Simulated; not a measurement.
**CHP (singlet): correlated methods under varied settings at scale of all distances = 1.000**

Aim: run CHP (singlet) at one geometry under a spread of methods and options, and see what each costs and gives.

Program: an electronic-structure code, Gaussian basis. Level of theory: the settings change from run to run. These are calculated values, not measurements.

9 further runs of the same task are left out: 8 that didn't finish, 1 set aside as unsound or not needed.

## (1) The geometry

The geometry derives from a PBE0/def2-TZVP stationary point (not a proven minimum). All distances are scaled together.

3 atoms, charge 0, spin multiplicity 1.

Atoms are counted from 1 here; the program's logs count them from 0.

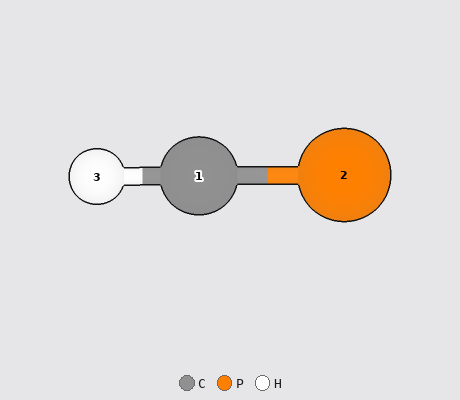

The geometry (carbon grey, phosphorus orange, hydrogen white); atoms are numbered from 1 in the order of the file.

Geometry (Å):

```xyz
3
CHP
C     0.0000    0.0000    0.1524
P     0.0000    0.0000   -1.3782
H     0.0000    0.0000    1.2258
```

## (2) NEVPT2(10,6)/6-31G

The input, in.yaml:

```yaml
crystal:
  periodic: [false, false, false]
  atoms:
    - {symbol: C, position_ang: [0.000000, 0.000000, 0.152400]}
    - {symbol: P, position_ang: [0.000000, 0.000000, -1.378200]}
    - {symbol: H, position_ang: [0.000000, 0.000000, 1.225800]}
basis:
  gaussian: {orbitals: 6-31G}
correlation: {method: sc_nevpt2, electrons: valence, active_space: {window: {electrons: 10, orbitals: 6}, states: [{multiplicity: 1, weights: [0.5, 0.5]}, {multiplicity: 3, weights: [1]}], root: 0}}
accuracy: high
scf: {lower_state_search: full}
```

On the command line:

```sh
$ dft run in.yaml --threads 1 --pin off --events-out ev --progress --plain --max-ram 2393MiB
```

The program printed:

```text
Functional definition: HF
  name "HF"
  cite "Fock, Z. Phys. 61, 126 (1930) doi:10.1007/BF01340294"
  parent pbe
  exchange = exact_x
  correlation = 0
512 factors; integrals over basis functions are off by at most 3.8e-9 eV
mean field evaluation 1: about -10314.1047 eV, gradient 1.1e1 eV
mean field evaluation 2: about -10314.1097 eV, gradient 1.1e1 eV
mean field evaluation 4: about -10314.5484 eV, gradient 2.8e0 eV
mean field evaluation 8: about -10314.5741 eV, gradient 6.0e-6 eV
mean field -10314.57407312 eV, -379.0536057178 hartree, gradient 2.3e-8 eV, S^2 0.000000; 0 other end points of the search recorded, 0 dependent functions left out; unrestricted orbitals would lower it
reference -10314.57407312 eV, -379.0536057178 hartree; 11, 11 occupied and 13, 13 virtual orbitals, 512 factors
state -10315.32259767 eV, -379.0811134877 hartree
state -10310.10216755 eV, -378.8892662193 hartree
state -10315.32259767 eV, -379.0811134877 hartree; corrected -10318.58013758 eV, -379.2008258713 hartree
state -10310.10216755 eV, -378.8892662193 hartree; corrected -10312.58592876 eV, -378.9805427603 hartree
state -10311.57082827 eV, -378.9432385051 hartree
state -10311.57082827 eV, -378.9432385051 hartree; corrected -10313.96126028 eV, -379.0310852612 hartree
Total energy: -10318.58013758 eV, -379.2008258713 hartree
```

Wall time 0.42 s (1 thread of Arm Neoverse V1, shared host).

From the report: 14 determinants; active occupations (of the averaged states) 2.00, 2.00, 2.00, 1.75, 1.48, 0.78.

## (3) CCSDT/6-31G

The input, in.yaml:

```yaml
crystal:
  periodic: [false, false, false]
  atoms:
    - {symbol: C, position_ang: [0.000000, 0.000000, 0.152400]}
    - {symbol: P, position_ang: [0.000000, 0.000000, -1.378200]}
    - {symbol: H, position_ang: [0.000000, 0.000000, 1.225800]}
basis:
  gaussian: {orbitals: 6-31G}
magnetization: {spin_polarized: false}
hamiltonian: {xc: {name: PBE0}, pseudopotentials: {relativity: scalar}}
correlation: {method: ccsdt, electrons: outside_noble_gas}
```

Launched as before.

The program printed:

```text
Functional definition: PBE0
  name "PBE0"
  cite "Adamo & Barone, J. Chem. Phys. 110, 6158 (1999) doi:10.1063/1.478522"
  cite "Perdew, Burke & Ernzerhof, Phys. Rev. Lett. 77, 3865 (1996) doi:10.1103/PhysRevLett.77.3865"
  parent pbe
  parameter a = 0.25
  parameter kappa = 0.804
  parameter beta = 0.06672455060314922
  exchange = (1 - a)*pbe_x(kappa = kappa, mu = beta*pi^2/3) + a*exact_x
  correlation = pbe_c(beta = beta)
499 factors; integrals over basis functions are off by at most 4.5e-8 eV
mean field evaluation 1: about -10350.3512 eV, gradient 3.8e1 eV
mean field evaluation 2: about -10350.3510 eV, gradient 3.8e1 eV
mean field evaluation 4: about -10353.4183 eV, gradient 1.3e1 eV
mean field evaluation 8: about -10353.9895 eV, gradient 5.7e-2 eV
mean field evaluation 16: about -10353.9895 eV, gradient 6.9e-7 eV
mean field -10353.98946464 eV, -380.5020946395 hartree, gradient 6.9e-7 eV, S^2 0.000000; 0 other end points of the search recorded, 0 dependent functions left out
6 core orbitals not correlated: weight in the atoms' cores, before any rotation towards them, 1.000 or more for the frozen orbitals, at most 0.000 for the correlated occupied ones
reference -10334.71580571 eV, -379.7938007378 hartree; 5, 5 occupied and 13, 13 virtual orbitals, 499 factors
second order -4.81901288 eV of doubles, -0.12181621 eV of singles
cycle   1  -4.51509125 eV  change    4.2e-1 eV  update   1.0e-1
cycle   2  -4.83732385 eV  change   -3.2e-1 eV  update   5.2e-2
cycle   3  -5.02479765 eV  change   -1.9e-1 eV  update   2.2e-2
cycle   4  -5.05527311 eV  change   -3.0e-2 eV  update   1.0e-2
cycle   5  -5.06052277 eV  change   -5.2e-3 eV  update   4.5e-3
cycle   6  -5.06208572 eV  change   -1.6e-3 eV  update   8.2e-4
cycle   7  -5.06247218 eV  change   -3.9e-4 eV  update   2.8e-4
cycle   8  -5.06243644 eV  change    3.6e-5 eV  update   8.6e-5
cycle   9  -5.06238651 eV  change    5.0e-5 eV  update   2.9e-5
cycle  10  -5.06236863 eV  change    1.8e-5 eV  update   8.6e-6
cycle  11  -5.06237544 eV  change   -6.8e-6 eV  update   3.0e-6
cycle  12  -5.06237299 eV  change    2.4e-6 eV  update   8.6e-7
cycle  13  -5.06237383 eV  change   -8.4e-7 eV  update   3.5e-7
cycle  14  -5.06237443 eV  change   -6.0e-7 eV  update   1.5e-7
Total energy: -10339.77818014 eV, -379.9798395667 hartree
Relativity: scalar
```

Run time: 0.96 s. Hardware: 1 thread of Arm Neoverse V1, shared host.

From the report: correlation -5.0624 eV; T1 0.009; largest double amplitude 0.14. The orbitals are Kohn-Sham ones, so correlation energy and T1 don't compare with those on Hartree-Fock orbitals.

## (4) BCCD(T) on RHF/def2-mTZVP

The input, in.yaml:

```yaml
crystal:
  periodic: [false, false, false]
  atoms:
    - {symbol: C, position_ang: [0.000000, 0.000000, 0.152400]}
    - {symbol: P, position_ang: [0.000000, 0.000000, -1.378200]}
    - {symbol: H, position_ang: [0.000000, 0.000000, 1.225800]}
basis:
  gaussian: {orbitals: def2-mTZVP}
magnetization: {spin_polarized: false}
correlation: {method: bccd_t, electrons: valence}
scf: {lower_state_search: light}
output: {forces: true}
```

Same command.

The program printed:

```text
Functional definition: HF
  name "HF"
  cite "Fock, Z. Phys. 61, 126 (1930) doi:10.1007/BF01340294"
  parent pbe
  exchange = exact_x
  correlation = 0
385 factors; integrals over basis functions are off by at most 1.1e-3 eV
mean field evaluation 1: about -10315.6067 eV, gradient 2.0e1 eV
mean field evaluation 2: about -10315.6163 eV, gradient 2.0e1 eV
mean field evaluation 4: about -10316.7754 eV, gradient 2.7e0 eV
mean field evaluation 8: about -10316.8034 eV, gradient 3.6e-5 eV
mean field evaluation 16: about -10316.7953 eV, gradient 7.3e-2 eV
mean field -10316.80342780 eV, -379.1355329910 hartree, gradient 2.4e-6 eV, S^2 0.000000; 0 other end points of the search recorded, 0 dependent functions left out; unrestricted orbitals would lower it
6 core orbitals not correlated: weight in the atoms' cores, before any rotation towards them, 1.000 or more for the frozen orbitals, at most 0.000 for the correlated occupied ones
reference -10316.80342780 eV, -379.1355329910 hartree; 5, 5 occupied and 33, 33 virtual orbitals, 385 factors
second order -6.68639729 eV of doubles, -0.00000000 eV of singles
cycle   1  -6.66420176 eV  change    2.2e-2 eV  update   9.2e-2
cycle   2  -6.95010190 eV  change   -2.9e-1 eV  update   3.3e-2
cycle   3  -7.00897913 eV  change   -5.9e-2 eV  update   1.8e-2
cycle   4  -7.02740751 eV  change   -1.8e-2 eV  update   8.5e-3
cycle   5  -7.03261898 eV  change   -5.2e-3 eV  update   2.9e-3
cycle   6  -7.03325730 eV  change   -6.4e-4 eV  update   6.1e-4
cycle   7  -7.03347627 eV  change   -2.2e-4 eV  update   1.5e-4
cycle   8  -7.03359807 eV  change   -1.2e-4 eV  update   3.8e-5
cycle   9  -7.03358509 eV  change    1.3e-5 eV  update   8.5e-6
cycle  10  -7.03358798 eV  change   -2.9e-6 eV  update   2.0e-6
perturbative correction -0.42448281 eV, -0.0155994556 hartree
the calculation of the forces begins
Total energy: -10324.26149859 eV, -379.4096120372 hartree
Atom 0 at     0.000000     0.000000     0.152400 Å, force    -0.000000    -0.000000     1.343381 eV/Å
Atom 1 at     0.000000     0.000000    -1.378200 Å, force     0.000000    -0.000000    -1.415460 eV/Å
Atom 2 at     0.000000     0.000000     1.225800 Å, force     0.000000     0.000000     0.072080 eV/Å
Dipole moment:    -0.000000     0.000000     0.094691 e Å
```

Run time: 1.1 s. Hardware: 1 thread of Arm Neoverse V1, shared host.

From the report: correlation -7.4581 eV; largest double amplitude 0.11.

## (5) CASSCF(6,7)/6-31G

The input, in.yaml:

```yaml
crystal:
  periodic: [false, false, false]
  atoms:
    - {symbol: C, position_ang: [0.000000, 0.000000, 0.152400]}
    - {symbol: P, position_ang: [0.000000, 0.000000, -1.378200]}
    - {symbol: H, position_ang: [0.000000, 0.000000, 1.225800]}
basis:
  gaussian: {orbitals: 6-31G}
correlation: {active_space: {window: {electrons: 6, orbitals: 7}}}
```

Launched as before.

The program printed:

```text
Functional definition: HF
  name "HF"
  cite "Fock, Z. Phys. 61, 126 (1930) doi:10.1007/BF01340294"
  parent pbe
  exchange = exact_x
  correlation = 0
299 factors; integrals over basis functions are off by at most 2.5e-4 eV
mean field evaluation 1: about -10314.1051 eV, gradient 1.1e1 eV
mean field evaluation 2: about -10314.1096 eV, gradient 1.1e1 eV
mean field evaluation 4: about -10314.5484 eV, gradient 2.8e0 eV
mean field evaluation 8: about -10314.5740 eV, gradient 6.0e-6 eV
mean field -10314.57399334 eV, -379.0536027859 hartree, gradient 2.7e-6 eV, S^2 0.000000; 0 other end points of the search recorded, 0 dependent functions left out
reference -10314.57399334 eV, -379.0536027859 hartree; 11, 11 occupied and 13, 13 virtual orbitals, 299 factors
state -10317.58352748 eV, -379.1642011257 hartree
Total energy: -10317.58352748 eV, -379.1642011257 hartree
```

Run time: 6.5 s. Hardware: 1 thread of Arm Neoverse V1, shared host.

From the report: 1,225 determinants; active occupations 1.98, 1.91, 1.91, 0.09, 0.09, 0.02, 0.00.

## (6) CCSDT(Q) on RHF/6-31G

Edit in.yaml of step 5 so:

```diff
@@ -8,2 +8,5 @@
   gaussian: {orbitals: 6-31G}
-correlation: {active_space: {window: {electrons: 6, orbitals: 7}}}
+magnetization: {spin_polarized: false}
+correlation: {method: ccsdt_q, electrons: all}
+scf: {lower_state_search: off}
+output: {forces: true}
```

Launched as before.

The program printed:

```text
Functional definition: HF
  name "HF"
  cite "Fock, Z. Phys. 61, 126 (1930) doi:10.1007/BF01340294"
  parent pbe
  exchange = exact_x
  correlation = 0
these checks for a lower state are left out or cut short: starts, cluster_reference, orbital_swaps, neighbouring_geometries, increment
499 factors; integrals over basis functions are off by at most 4.5e-8 eV
mean field evaluation 1: about -10314.1051 eV, gradient 1.1e1 eV
mean field evaluation 2: about -10314.1096 eV, gradient 1.1e1 eV
mean field evaluation 4: about -10314.5484 eV, gradient 2.8e0 eV
mean field evaluation 8: about -10314.5741 eV, gradient 6.0e-6 eV
mean field -10314.57407312 eV, -379.0536057178 hartree, gradient 2.7e-6 eV, S^2 0.000000; 0 other end points of the search recorded, 0 dependent functions left out; unrestricted orbitals would lower it
reference -10314.57407312 eV, -379.0536057178 hartree; 11, 11 occupied and 13, 13 virtual orbitals, 499 factors
second order -4.74393256 eV of doubles, -0.00000000 eV of singles
cycle   1  -4.54293870 eV  change    2.0e-1 eV  update   9.5e-2
cycle   2  -4.84018694 eV  change   -3.0e-1 eV  update   4.7e-2
cycle   3  -5.02330958 eV  change   -1.8e-1 eV  update   2.2e-2
cycle   4  -5.04760966 eV  change   -2.4e-2 eV  update   9.5e-3
cycle   5  -5.05537071 eV  change   -7.8e-3 eV  update   4.5e-3
cycle   6  -5.05654779 eV  change   -1.2e-3 eV  update   8.5e-4
cycle   7  -5.05664622 eV  change   -9.8e-5 eV  update   2.6e-4
cycle   8  -5.05665595 eV  change   -9.7e-6 eV  update   8.9e-5
cycle   9  -5.05666452 eV  change   -8.6e-6 eV  update   2.7e-5
cycle  10  -5.05664332 eV  change    2.1e-5 eV  update   8.3e-6
cycle  11  -5.05664357 eV  change   -2.5e-7 eV  update   2.6e-6
perturbative correction -0.04087797 eV, -0.0015022377 hartree
the calculation of the forces begins
Total energy: -10319.67159466 eV, -379.2409361793 hartree
Atom 0 at     0.000000     0.000000     0.152400 Å, force    -0.000000    -0.000000     3.931164 eV/Å
Atom 1 at     0.000000     0.000000    -1.378200 Å, force    -0.000000    -0.000000    -4.204970 eV/Å
Atom 2 at     0.000000     0.000000     1.225800 Å, force     0.000000    -0.000000     0.273806 eV/Å
Dipole moment:     0.000000     0.000000     0.191072 e Å
Checks for a lower state left out: starts, cluster_reference, orbital_swaps, neighbouring_geometries, increment
```

Wall time 58 s (1 thread of Arm Neoverse V1, shared host); peak memory 0.47 GiB.

From the report: correlation -5.0975 eV; T1 0.008; largest double amplitude 0.14.

## (7) All runs side by side

Where basis and cores are those of an earlier FCI/6-31G run (-10319.5460 eV), and the state is the same kind, the miss against it is given.

```tsv
level	correlated	functions	energy (eV)	from FCI (meV)	time
NEVPT2(10,6)/6-31G (lowest root of an average)	valence	24	-10318.5801		0.42 s
CCSDT/6-31G (on PBE0 orbitals, relativity set)	outside noble gas	24	-10339.7782		0.96 s
BCCD(T) on RHF/def2-mTZVP	valence	44	-10324.2615		1.1 s
CASSCF(6,7)/6-31G		24	-10317.5835	1962.5	6.5 s
CCSDT(Q) on RHF/6-31G	all	24	-10319.6716		58 s
```

## (8) Results

| quantity | value |
| --- | --- |
| runs | 5 |
| quickest | NEVPT2(10,6)/6-31G (lowest root of an average), 0.42 s |
| slowest | CCSDT(Q) on RHF/6-31G, 58 s |

What this shows: Total energies in different bases, with other cores or another treatment of relativity can't be set against each other. CCSDT(Q) on RHF/6-31G took 137 times as long as NEVPT2(10,6)/6-31G (lowest root of an average); the jobs differ in more than the method. Hartree-Fock, CASSCF and CASCI lack dynamic correlation by design.
